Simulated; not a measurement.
**BeH₂+ (doublet): the correlation ladder at distance Be1–H2 = 1.562 Å, cc-pVQZ**

How much of the correlation energy of BeH₂+ (doublet) does each wave-function method recover here?

Method: cc-pVQZ, core rule «outside noble gas», up to 1 orbitals frozen; program: unnamed code, Gaussian basis.

The runs, in order: UHF; CCSD(T) on ROHF; CCSD(T) on UHF; Full CI.

42 further runs of the same task are left out: 39 that didn't finish, 3 set aside as unsound or not needed. Runs told in other sessions of the task aren't counted.

## Step 1: The system

The geometry derives from a PBE0/def2-TZVP stationary point (not a proven minimum). One bond is set to the value named and the two fragments are kept rigid.

3 atoms, charge 1, spin multiplicity 2.

Atoms are counted from 1 here; the program's logs count them from 0.

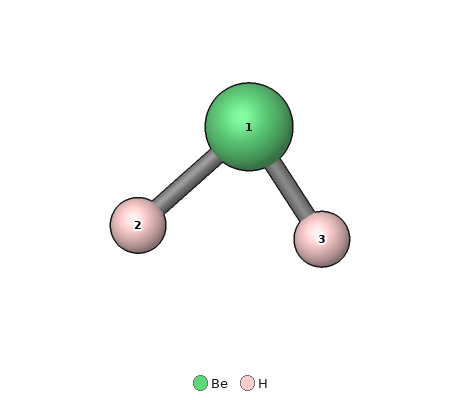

The structure; beryllium green, hydrogen pink; atoms are numbered from 1 in the order of the file.

In the tables R marks a restricted open-shell determinant and U an unrestricted one; energies count from the table's Hartree-Fock row.

## Step 2: UHF

in.yaml reads:

```yaml
crystal:
  periodic: [false, false, false]
  atoms:
    - {symbol: Be, position_ang: [0.000000, -0.206167, 0.008975]}
    - {symbol: H, position_ang: [0.000000, 0.978842, -1.008668]}
    - {symbol: H, position_ang: [0.000000, 0.864536, 0.928420]}
basis:
  gaussian: {orbitals: cc-pVQZ}
total_charge: 1
magnetization: {spin_polarized: true, initial_magnetization: 1}
hamiltonian: {xc: hf}
output: {orbitals: {seedname: orbitals}}
```

The run is started by

```console
$ dft run in.yaml --threads 1 --pin off --events-out ev --progress --plain --max-ram 2393MiB
```

Log:

```text
Functional definition: HF
  name "HF"
  cite "Fock, Z. Phys. 61, 126 (1930) doi:10.1007/BF01340294"
  parent pbe
  exchange = exact_x
  correlation = 0
318 factors; their error is unknown
mean field evaluation 1: about -417.5927 eV, gradient 6.9e0 eV
mean field evaluation 2: about -418.1048 eV, gradient 2.4e0 eV
mean field evaluation 4: about -418.2062 eV, gradient 2.1e-1 eV
mean field evaluation 8: about -418.2089 eV, gradient 4.3e-2 eV
mean field -418.20659102 eV, -15.3688087494 hartree, gradient 1.7e-5 eV, S^2 0.783896; 0 other end points of the search recorded, 0 dependent functions left out
reference -418.20659102 eV, -15.3688087494 hartree; 3, 2 occupied and 112, 113 virtual orbitals, 318 factors
Total energy: -418.20659102 eV, -15.3688087494 hartree
```

Wall time 0.3 s (1 thread of Arm Neoverse V1, shared host).

From the report: ⟨S²⟩ of the determinant 0.784 (pure doublet: 0.75).

## Step 3: CCSD(T) on ROHF

Changes to in.yaml since step 2:

```diff
@@ -9,4 +9,3 @@
 total_charge: 1
-magnetization: {spin_polarized: true, initial_magnetization: 1}
-hamiltonian: {xc: hf}
-output: {orbitals: {seedname: orbitals}}
+magnetization: {spin_polarized: false, initial_magnetization: 1}
+correlation: {method: ccsd_t, electrons: outside_noble_gas}
```

Launched as before.

Log (excerpt; [...] marks lines left out):

```text
Functional definition: HF
  name "HF"
  cite "Fock, Z. Phys. 61, 126 (1930) doi:10.1007/BF01340294"
  parent pbe
[...]
669 factors; integrals over basis functions are off by at most 1.2e-3 eV
[...]
mean field -418.01417532 eV, -15.3617376027 hartree, gradient 1.5e-6 eV, S^2 0.750000; 0 other end points of the search recorded, 0 dependent functions left out
[...]
1 core orbitals not correlated: weight in the atoms' cores, before any rotation towards them, 1.000 or more for the frozen orbitals, at most 0.000 for the correlated occupied ones
reference -418.01417532 eV, -15.3617376027 hartree; 2, 1 occupied and 112, 113 virtual orbitals, 669 factors
second order -1.12804230 eV of doubles, -0.09113964 eV of singles
cycle   1  -1.41485859 eV  change   -1.9e-1 eV  update   4.7e-2
[...]
cycle  13  -1.57368395 eV  change    3.7e-6 eV  update   2.6e-6
perturbative correction -0.02153560 eV, -0.0007914186 hartree
Total energy: -419.60939486 eV, -15.4203608398 hartree
```

Run time: 4.8 s. Hardware: 1 thread of Arm Neoverse V1, shared host; peak memory 0.64 GiB.

From the report: correlation -1.5952 eV; T1 0.058; largest double amplitude 0.04.

## Step 4: CCSD(T) on UHF

Changes to in.yaml since step 3:

```diff
@@ -9,3 +9,3 @@
 total_charge: 1
-magnetization: {spin_polarized: false, initial_magnetization: 1}
+magnetization: {spin_polarized: true, initial_magnetization: 1}
 correlation: {method: ccsd_t, electrons: outside_noble_gas}
```

Launched as before.

Log (excerpt; [...] marks lines left out):

```text
Functional definition: HF
  name "HF"
  cite "Fock, Z. Phys. 61, 126 (1930) doi:10.1007/BF01340294"
  parent pbe
[...]
669 factors; integrals over basis functions are off by at most 1.2e-3 eV
[...]
mean field -418.20659483 eV, -15.3688088892 hartree, gradient 1.6e-6 eV, S^2 0.783896; 0 other end points of the search recorded, 0 dependent functions left out
1 core orbitals not correlated: weight in the atoms' cores, before any rotation towards them, 1.000 or more for the frozen orbitals, at most 0.000 for the correlated occupied ones
reference -418.20659483 eV, -15.3688088892 hartree; 2, 1 occupied and 112, 113 virtual orbitals, 669 factors
second order -1.04642027 eV of doubles, -0.00000000 eV of singles
cycle   1  -1.23438664 eV  change   -1.9e-1 eV  update   4.4e-2
[...]
cycle  14  -1.38864515 eV  change   -4.8e-7 eV  update   9.8e-7
perturbative correction -0.01545573 eV, -0.0005679877 hartree
Total energy: -419.61069570 eV, -15.4204086448 hartree
```

It took 4.5 s on 1 thread of Arm Neoverse V1, shared host; peak memory 0.65 GiB.

From the report: ⟨S²⟩ of the determinant 0.784 (pure doublet: 0.75); correlation -1.4041 eV; T1 0.026; largest double amplitude 0.04.

## Step 5: Full CI

Changes to in.yaml since step 4:

```diff
@@ -9,3 +9,3 @@
 total_charge: 1
-magnetization: {spin_polarized: true, initial_magnetization: 1}
-correlation: {method: ccsd_t, electrons: outside_noble_gas}
+magnetization: {spin_polarized: false, initial_magnetization: 1}
+correlation: {method: fci, electrons: outside_noble_gas}
```

Launched as before.

Log:

```text
Functional definition: HF
  name "HF"
  cite "Fock, Z. Phys. 61, 126 (1930) doi:10.1007/BF01340294"
  parent pbe
  exchange = exact_x
  correlation = 0
1380 factors; integrals over basis functions are off by at most 1.5e-7 eV
mean field evaluation 1: about -417.6394 eV, gradient 7.2e0 eV
mean field evaluation 2: about -417.6395 eV, gradient 7.2e0 eV
mean field evaluation 4: about -417.9864 eV, gradient 6.9e-1 eV
mean field evaluation 8: about -418.0131 eV, gradient 1.3e-1 eV
mean field evaluation 16: about -418.0142 eV, gradient 1.5e-6 eV
mean field -418.01417505 eV, -15.3617375929 hartree, gradient 1.5e-6 eV, S^2 0.750000; 0 other end points of the search recorded, 0 dependent functions left out
1 core orbitals not correlated: weight in the atoms' cores, before any rotation towards them, 1.000 or more for the frozen orbitals, at most 0.000 for the correlated occupied ones
reference -418.01417505 eV, -15.3617375929 hartree; 2, 1 occupied and 112, 113 virtual orbitals, 1380 factors
Error: with vectors over 375994 determinants and the model space of their search the run needs 3.05 GiB of the host's memory, and 2.33 GiB are given
refused for memory
```

Wall time 7 s (1 thread of Arm Neoverse V1, shared host); peak memory 0.65 GiB.

The run was refused for memory; it gives no energy for the table.

## Step 6: All levels against the top one

No level here is safe as a reference; RCCSD(T) serves as a yardstick only. Rows without a time are mean-field rows or come out of runs for another level: lower rungs of the coupled-cluster runs, or the Hartree-Fock search.

Differences are taken before rounding.

```
  method  energy from the lowest ROHF (meV)  from RCCSD(T) (meV)   time
     ROHF                               0.0              +1595.2       
     UHF                            -192.4              +1402.8       
    RMP2                           -1219.2               +376.0       
    UMP2                           -1238.8               +356.4       
   RCCSD                           -1573.7                +21.5       
   UCCSD                           -1581.1                +14.2       
RCCSD(T)                           -1595.2                    0  4.8 s
UCCSD(T)                           -1596.5                 -1.3  4.5 s
```

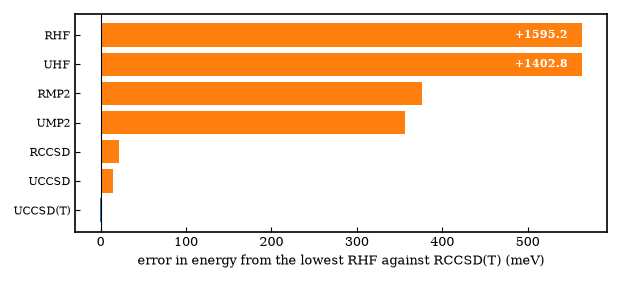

Error of each method against RCCSD(T). Bars with a number in them are cut short.

## Step 7: What came out

| quantity | value |
| --- | --- |
| RCCSD(T) from the ROHF energy | -1.5952 eV |
| RMP2 from RCCSD(T) | +376.0 meV |
| UMP2 from RCCSD(T) | +356.4 meV |
| RCCSD from RCCSD(T) | +21.5 meV |
| UCCSD(T) from RCCSD(T) | -1.3 meV |
| T1 diagnostic | 0.058 |

UCCSD(T) lands -1.3 meV from the yardstick (0.1 % of the correlation energy). Warnings: large T1 diagnostic.
